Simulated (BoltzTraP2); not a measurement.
# InP: S against the chemical potential

InP (space group F4̄3m, No. 216), with a = 5.861 Å. Bands from the unnamed code with PBE, interpolated and summed by BoltzTraP2 with a constant relaxation time.

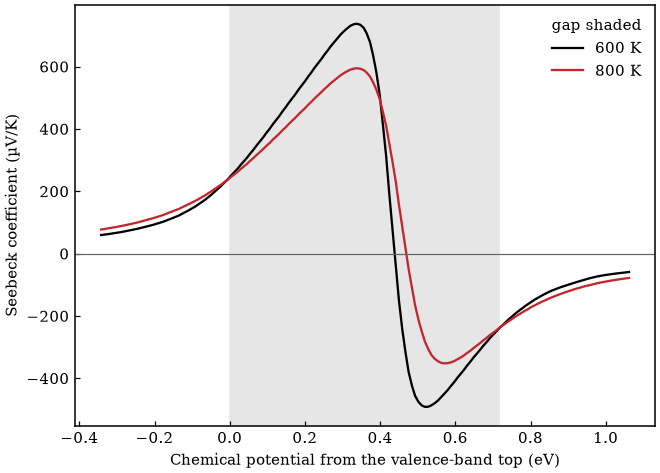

At 600 K S reaches 738 µV/K on the hole side of the gap and −492 µV/K on the electron side. It passes through zero at 0.44 eV, where the parts of holes and electrons cancel. The rule of Goldsmid and Sharp, E_g ≈ 2e|S|T at the largest |S|, gives 0.89 eV; the gap of these bands is 0.72 eV. The rule is rough where one side conducts better than the other, as here. PBE tends to make gaps too small, and the peaks with them. The bands have no spin–orbit coupling, which in a crystal with In shifts and splits the band edges somewhat.

Unless a measurement is named, the values are calculated.

Wall times in the study that this comes from, which may hold more runs than are used here (PBE, InP, 2 atoms), all on 4 threads of Intel Xeon Platinum 8259CL at 2.50GHz (Skylake/Cascade Lake), shared host:

| program | run | k-mesh | cutoff | dense mesh | wall time |
| --- | --- | --- | --- | --- | --- |
| unnamed code | SCF | 10×10×10 | 420 eV | – | 2 s |
| unnamed code | SCF, dense-mesh levels and bands, from a saved state | 10×10×10 | 420 eV | 20×20×20 | 6.8 s |
| BoltzTraP2 | BoltzTraP2 interpolation and integration | – | – | 20×20×20 | 18 s |
